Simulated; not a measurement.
# In⁴⁷⁺ in [He]: an all-electron calculation

Wanted: eigenvalues, radial structure and energy terms of the indium ion In47+.

Method: scalar-relativistic Kohn-Sham, LDA (Slater exchange, Perdew-Wang correlation), spin-polarised, spherical densities, finite nucleus. Code: a radial shooting solver on a logarithmic mesh, Libxc functionals.

## (1) What is computed

- element: indium (Z = 49)
- charge: +47
- electrons: 2
- configuration: [He]
- nuclear rms radius: 4.6156 fm

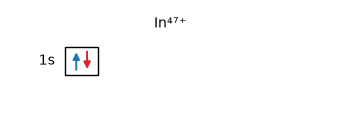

The shells outside the core, filled by Hund's rule for the drawing.

In the logs a row gives level, spin channel, occupation and eigenvalue; Etot, Ekin, Encl (electron-nucleus), Eh (Hartree) and Exc are energies, all in hartree; err is the last residual, it the number of iterations.

## (2) Self-consistent calculation

Settings of this run:

```text
Z 49
configuration [He]
relativity scalar-relativistic
functional lda,pw
spin polarised
nucleus finite rms 4.6156 fm
c 137.035999084
```

Standard output:

```text
1s      1   1.0000       -1196.03524602
1s      2   1.0000       -1196.03524602
Etot -2446.710831651483
Ekin 2617.425382723439
Encl -5100.2107421871915
Eh 63.80398213738113
Exc -27.729454325111952
err 5.368845683542563e-11
it 13
```

## (3) Shells

From the orbitals of this run (lengths in bohr):

| level | occupation | energy (eV) | <r> | outermost maximum (interpolated) | 90 % within | nodes |
| --- | --- | --- | --- | --- | --- | --- |
| 1s | 2 | -32546 | 0.02955 | 0.0192 | 0.0530 | 0 |

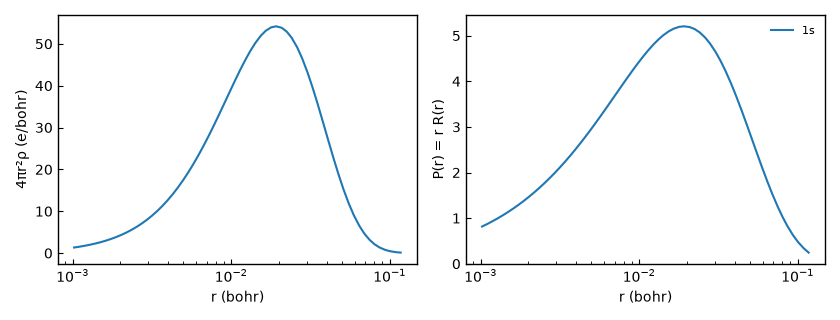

Left: shells in the radial density. Right: radial functions of the outer levels.

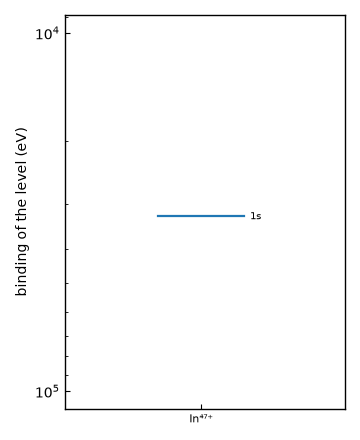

Level scheme on a logarithmic scale; filled levels blue, empty ones red.

Radial Coulomb (F) and exchange (G) integrals, eV:

| integral | shells | value |
| --- | --- | --- |
| F0 | 1s, 1s | 868.10 |

X-ray form factor f at sin θ/λ (1/Å): 0.05: 2.00, 0.15: 2.00, 0.25: 2.00, 0.4: 2.00, 0.6: 1.99, 1: 1.98, 1.5: 1.96.

## (4) What came out

```
                        quantity                     value
                    total energy       -2446.71083 hartree
exchange-correlation share of it                    1.13 %
                            −T/E                    1.0698
          highest occupied level             1s, -32546 eV
    most extended occupied level  1s up, <r> = 0.0295 bohr
 radius at density 0.001 e/bohr³                0.184 bohr
    maxima of the radial density                         1
         ionisation energy, NIST       32837.6 (theory) eV
```

The radial density shows 1 maxima for 1 occupied principal shells. −T/E is 1.070: with relativity the kinetic term as defined here no longer equals −E. Minus the highest eigenvalue, 32546 eV, is 99 % of the tabulated ionisation energy (32837.6 eV). 

The run behind this took 0.03 s of wall time on one thread (processor not recorded).
